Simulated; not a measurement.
**GaN₂H (triplet): one geometry, many settings**

Aim: run GaN₂H (triplet) at one geometry under a spread of methods and options, and see what each costs and gives.

Method: the settings change from run to run; program: unnamed code, Gaussian basis.

34 further runs of the same task are left out: 4 for a known fault of the program, 11 that didn't finish, 19 set aside as unsound or not needed.

### 1 The geometry

The geometry is a PBE0/def2-TZVP stationary point (not a proven minimum). No spin-orbit coupling is included. The filled d shell of Ga may be among the frozen orbitals whatever the setting's name suggests; the logs give the count.

4 atoms, charge 0, spin multiplicity 3.

Atoms are counted from 1 here; the program's logs count them from 0.

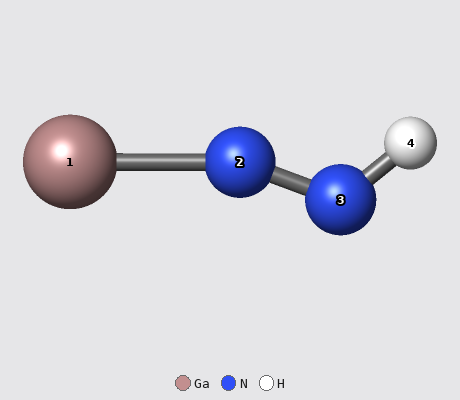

The geometry (gallium pink, nitrogen blue, hydrogen white); atoms are numbered from 1 in the order of the file.

### 2 CISD/STO-3G

The input, in.yaml:

```yaml
crystal:
  periodic: [false, false, false]
  atoms:
    - {symbol: Ga, position_ang: [0.000012, -0.128408, 2.216041]}
    - {symbol: N, position_ang: [0.000052, 0.027110, 0.291499]}
    - {symbol: N, position_ang: [0.000009, -0.304058, -0.883846]}
    - {symbol: H, position_ang: [-0.000074, 0.405356, -1.623694]}
basis:
  gaussian: {orbitals: STO-3G}
magnetization: {spin_polarized: false, initial_magnetization: 2}
correlation: {active_space: {ras: {orbitals: [6, 2, 5], electrons: 14, max_holes: 2, max_particles: 2}, fixed_orbitals: true}}
output: {forces: true}
```

The run is started by

```console
$ dft run in.yaml --threads 1 --pin off --events-out ev --progress --plain --max-ram 2393MiB
```

Output:

```text
Functional definition: HF
  name "HF"
  cite "Fock, Z. Phys. 61, 126 (1930) doi:10.1007/BF01340294"
  parent pbe
  exchange = exact_x
  correlation = 0
324 factors; integrals over basis functions are off by at most 4.4e-5 eV
mean field evaluation 1: about -54660.8132 eV, gradient 9.2e0 eV
mean field evaluation 2: about -54660.9007 eV, gradient 9.1e0 eV
mean field evaluation 4: about -54661.4663 eV, gradient 5.0e0 eV
mean field evaluation 8: about -54662.0902 eV, gradient 1.0e0 eV
mean field evaluation 16: about -54662.2143 eV, gradient 2.2e-1 eV
mean field evaluation 32: about -54661.4957 eV, gradient 6.4e0 eV
mean field evaluation 64: about -54662.1557 eV, gradient 1.5e0 eV
mean field evaluation 96: about -54664.5151 eV, gradient 8.5e0 eV
mean field evaluation 128: about -54666.2224 eV, gradient 1.3e0 eV
mean field evaluation 160: about -54666.3540 eV, gradient 6.6e-2 eV
mean field evaluation 192: about -54664.5026 eV, gradient 8.9e0 eV
mean field -54666.39461050 eV, -2008.9529477229 hartree, gradient 6.2e-8 eV, S^2 2.000000; 20 other end points of the search recorded, 0 dependent functions left out
reference -54666.39461050 eV, -2008.9529477229 hartree; 24, 22 occupied and 5, 7 virtual orbitals, 324 factors
state -54670.44474493 eV, -2009.1017874178 hartree
the calculation of the forces begins
Total energy: -54670.44474493 eV, -2009.1017874178 hartree
Atom 0 at     0.000012    -0.128408     2.216041 Å, force     0.000106     0.157102    -1.870118 eV/Å
Atom 1 at     0.000052     0.027110     0.291499 Å, force    -0.000095     2.788163     6.846581 eV/Å
Atom 2 at     0.000009    -0.304058    -0.883846 Å, force     0.000348    -7.626638    -2.667061 eV/Å
Atom 3 at    -0.000074     0.405356    -1.623694 Å, force    -0.000360     4.681373    -2.309402 eV/Å
Dipole moment:    -0.000012     0.234547    -0.598670 e Å
```

It took 2.5 s on 1 thread of Arm Neoverse V2, shared host.

From the report: 8,539 determinants.

### 3 NEVPT4(SD)(2,3)/STO-3G

Changes to in.yaml since step 2:

```diff
@@ -10,3 +10,4 @@
 magnetization: {spin_polarized: false, initial_magnetization: 2}
-correlation: {active_space: {ras: {orbitals: [6, 2, 5], electrons: 14, max_holes: 2, max_particles: 2}, fixed_orbitals: true}}
-output: {forces: true}
+hamiltonian: {pseudopotentials: {relativity: scalar}}
+correlation: {method: fic_nevpt4_sd, electrons: outside_noble_gas, active_space: {window: {electrons: 2, orbitals: 3}}}
+accuracy: high
```

Launched as before.

Output, cut to the lines that bear on the results:

```text
Functional definition: HF
  name "HF"
  cite "Fock, Z. Phys. 61, 126 (1930) doi:10.1007/BF01340294"
  parent pbe
[...]
424 factors; integrals over basis functions are off by at most 4.9e-9 eV
[...]
mean field -55067.77414578 eV, -2023.7033735795 hartree, gradient 3.0e-8 eV, S^2 2.000000; 20 other end points of the search recorded, 0 dependent functions left out
reference -55067.77414578 eV, -2023.7033735795 hartree; 24, 22 occupied and 5, 7 virtual orbitals, 424 factors
state -55067.77414578 eV, -2023.7033735795 hartree
state -55067.77414578 eV, -2023.7033735795 hartree; corrected -55073.04848544 eV, -2023.8972019870 hartree
state -55063.66563333 eV, -2023.5523885316 hartree
state -55063.66563333 eV, -2023.5523885316 hartree; corrected -55067.62021589 eV, -2023.6977167604 hartree
state -55067.77414578 eV, -2023.7033735795 hartree; corrected -55073.04848544 eV, -2023.8972019870 hartree
WARN: 1 active orbitals are nearly empty or full. The corrections depend on them more than the energy does, and are more stable in an active space without them
Total energy: -55073.04848544 eV, -2023.8972019870 hartree
Relativity: scalar
```

Wall time 3 s (1 thread of Arm Neoverse V2, shared host).

From the report: 9 determinants; active occupations 1.00, 1.00, 0.00. The report marks this result as in doubt.

### 4 CCSD on ROHF/6-31G

The input, in.yaml:

```yaml
crystal:
  periodic: [false, false, false]
  atoms:
    - {symbol: Ga, position_ang: [0.000012, -0.128408, 2.216041]}
    - {symbol: N, position_ang: [0.000052, 0.027110, 0.291499]}
    - {symbol: N, position_ang: [0.000009, -0.304058, -0.883846]}
    - {symbol: H, position_ang: [-0.000074, 0.405356, -1.623694]}
basis:
  gaussian: {orbitals: 6-31G}
magnetization: {spin_polarized: false, initial_magnetization: 2}
correlation: {method: ccsd, electrons: outside_noble_gas, diis_vectors: 4}
scf: {lower_state_search: full}
```

Same command.

Output, cut to the lines that bear on the results:

```text
Functional definition: HF
  name "HF"
  cite "Fock, Z. Phys. 61, 126 (1930) doi:10.1007/BF01340294"
  parent pbe
[...]
551 factors; integrals over basis functions are off by at most 4.6e-4 eV
[...]
mean field -55301.09245233 eV, -2032.2776631965 hartree, gradient 6.1e-6 eV, S^2 2.000000; 9 other end points of the search recorded, 0 dependent functions left out
[...]
determinant -55301.09245233 eV, -2032.2776631965 hartree, with singles and doubles -55308.12563921 eV, -2032.5361280471 hartree
determinant -55298.86218415 eV, -2032.1957023524 hartree, with singles and doubles -55306.08456994 eV, -2032.4611201346 hartree
determinant -55298.82512617 eV, -2032.1943404969 hartree, with singles and doubles -55306.07916471 eV, -2032.4609214961 hartree
determinant -55298.81396104 eV, -2032.1939301858 hartree, with singles and doubles -55306.64619209 eV, -2032.4817593680 hartree
16 core orbitals not correlated, not the lowest: weight in the atoms' cores, before any rotation towards them, 0.981 or more for the frozen orbitals, at most 0.015 for the correlated occupied ones
reference -55301.09245233 eV, -2032.2776631965 hartree; 8, 6 occupied and 25, 27 virtual orbitals, 551 factors
second order -6.30533583 eV of doubles, -0.13307494 eV of singles
cycle   1  -7.03330098 eV  change   -1.1e-4 eV  update   4.1e-3
[...]
cycle  10  -7.03646692 eV  change    1.3e-5 eV  update   1.3e-5
Total energy: -55308.12891925 eV, -2032.5362485863 hartree
```

It took 5.5 s on 1 thread of Arm Neoverse V2, shared host.

From the report: correlation -7.0365 eV; T1 0.048; largest double amplitude 0.06.

### 5 CCSD on ROHF/def2-SVP

Changes to in.yaml since step 4:

```diff
@@ -8,5 +8,4 @@
 basis:
-  gaussian: {orbitals: 6-31G}
+  gaussian: {orbitals: def2-SVP}
 magnetization: {spin_polarized: false, initial_magnetization: 2}
-correlation: {method: ccsd, electrons: outside_noble_gas, diis_vectors: 4}
-scf: {lower_state_search: full}
+correlation: {method: ccsd, electrons: outside_noble_gas, diis_vectors: 2}
```

Same command.

Output, cut to the lines that bear on the results:

```text
Functional definition: HF
  name "HF"
  cite "Fock, Z. Phys. 61, 126 (1930) doi:10.1007/BF01340294"
  parent pbe
[...]
656 factors; integrals over basis functions are off by at most 1.3e-3 eV
[...]
mean field -55301.95812000 eV, -2032.3094758966 hartree, gradient 2.3e-6 eV, S^2 2.000000; 4 other end points of the search recorded, 0 dependent functions left out
determinant -55301.95812000 eV, -2032.3094758966 hartree, with singles and doubles -55312.28310411 eV, -2032.6889120641 hartree
determinant -55299.84162759 eV, -2032.2316962349 hartree, with singles and doubles -55310.25970378 eV, -2032.6145534732 hartree
determinant -55299.81876774 eV, -2032.2308561510 hartree, with singles and doubles -55310.17298681 eV, -2032.6113666835 hartree
determinant -55299.80602358 eV, -2032.2303878119 hartree, with singles and doubles -55310.75836440 eV, -2032.6328789130 hartree
16 core orbitals not correlated, not the lowest: weight in the atoms' cores, before any rotation towards them, 0.962 or more for the frozen orbitals, at most 0.042 for the correlated occupied ones
reference -55301.95812000 eV, -2032.3094758966 hartree; 8, 6 occupied and 41, 43 virtual orbitals, 656 factors
second order -9.52286916 eV of doubles, -0.18473300 eV of singles
cycle   1  -10.32623370 eV  change   -1.2e-3 eV  update   3.7e-3
[...]
cycle  11  -10.32986497 eV  change    9.2e-6 eV  update   7.4e-6
Total energy: -55312.28798498 eV, -2032.6890914325 hartree
```

Wall time 8.5 s (1 thread of Arm Neoverse V2, shared host).

From the report: correlation -10.3299 eV; T1 0.044; largest double amplitude 0.07.

### 6 BCCD(T)/cc-pVDZ

Changes to in.yaml since step 5:

```diff
@@ -8,4 +8,7 @@
 basis:
-  gaussian: {orbitals: def2-SVP}
-magnetization: {spin_polarized: false, initial_magnetization: 2}
-correlation: {method: ccsd, electrons: outside_noble_gas, diis_vectors: 2}
+  gaussian: {orbitals: cc-pVDZ}
+magnetization: {spin_polarized: true, initial_magnetization: 2}
+hamiltonian: {xc: {name: PBE0}}
+correlation: {method: bccd_t, electrons: outside_noble_gas, diis_vectors: 12}
+accuracy: high
+output: {forces: true}
```

The command is unchanged.

Output, cut to the lines that bear on the results:

```text
Functional definition: PBE0
  name "PBE0"
  cite "Adamo & Barone, J. Chem. Phys. 110, 6158 (1999) doi:10.1063/1.478522"
  cite "Perdew, Burke & Ernzerhof, Phys. Rev. Lett. 77, 3865 (1996) doi:10.1103/PhysRevLett.77.3865"
  parent pbe
[...]
1254 factors; integrals over basis functions are off by at most 4.5e-9 eV
[...]
mean field -55360.92785306 eV, -2034.4765736151 hartree, gradient 4.3e-8 eV, S^2 2.008141; 1 other end points of the search recorded, 0 dependent functions left out
16 core orbitals not correlated, not the lowest: weight in the atoms' cores, before any rotation towards them, 0.970 or more for the frozen orbitals, at most 0.028 for the correlated occupied ones
reference -55310.04588563 eV, -2032.6066958011 hartree; 8, 6 occupied and 36, 38 virtual orbitals, 1254 factors
second order -10.20224866 eV of doubles, -0.30788709 eV of singles
cycle   1  -10.09414201 eV  change    4.1e-1 eV  update   1.2e-1
[...]
cycle  28  -10.56071218 eV  change  -6.2e-10 eV  update   1.0e-9
perturbative correction -0.43197672 eV, -0.0158748516 hartree
[...]
Total energy: -55321.03857453 eV, -2033.0106696671 hartree
Atom 0 at     0.000012    -0.128408     2.216041 Å, force     0.000020    -0.032115     0.483722 eV/Å
Atom 1 at     0.000052     0.027110     0.291499 Å, force     0.000003     0.518071     1.155068 eV/Å
Atom 2 at     0.000009    -0.304058    -0.883846 Å, force    -0.000004    -0.858796    -1.308974 eV/Å
Atom 3 at    -0.000074     0.405356    -1.623694 Å, force    -0.000019     0.372841    -0.329816 eV/Å
Dipole moment:    -0.000037     0.179286    -0.220426 e Å
```

It took 39 s on 1 thread of Arm Neoverse V2, shared host; peak memory 0.49 GiB.

From the report: ⟨S²⟩ of the determinant 2.008 (pure triplet: 2.00); correlation -10.9927 eV; largest double amplitude 0.07.

### 7 All runs side by side

Where basis and cores are those of an earlier UCCSDT(Q)/cc-pVDZ run (-55321.3075 eV), and the state is the same kind, the miss against it is given. † marks a result that the program doubts.

| level | correlated | functions | energy (eV) | from UCCSDT(Q) (meV) | time |
| --- | --- | --- | --- | --- | --- |
| CISD/STO-3G | outside noble gas | 29 | -54670.4447 |  | 2.5 s |
| NEVPT4(SD)(2,3)/STO-3G (relativity set) † | outside noble gas | 29 | -55073.0485 |  | 3 s |
| CCSD on ROHF/6-31G | outside noble gas | 49 | -55308.1289 |  | 5.5 s |
| CCSD on ROHF/def2-SVP | outside noble gas | 65 | -55312.2880 |  | 8.5 s |
| BCCD(T)/cc-pVDZ (on PBE0 orbitals) | outside noble gas | 60 | -55321.0386 | 269.0 | 39 s |

### 8 Summary of results

```
quantity                                     value
    runs                                         5
quickest                        CISD/STO-3G, 2.5 s
 slowest  BCCD(T)/cc-pVDZ (on PBE0 orbitals), 39 s
```

What this shows: Total energies in different bases, with other cores or another treatment of relativity can't be set against each other. BCCD(T)/cc-pVDZ (on PBE0 orbitals) took 16 times as long as CISD/STO-3G; the jobs differ in more than the method. Cores frozen from Kohn-Sham orbitals shift the total energy.
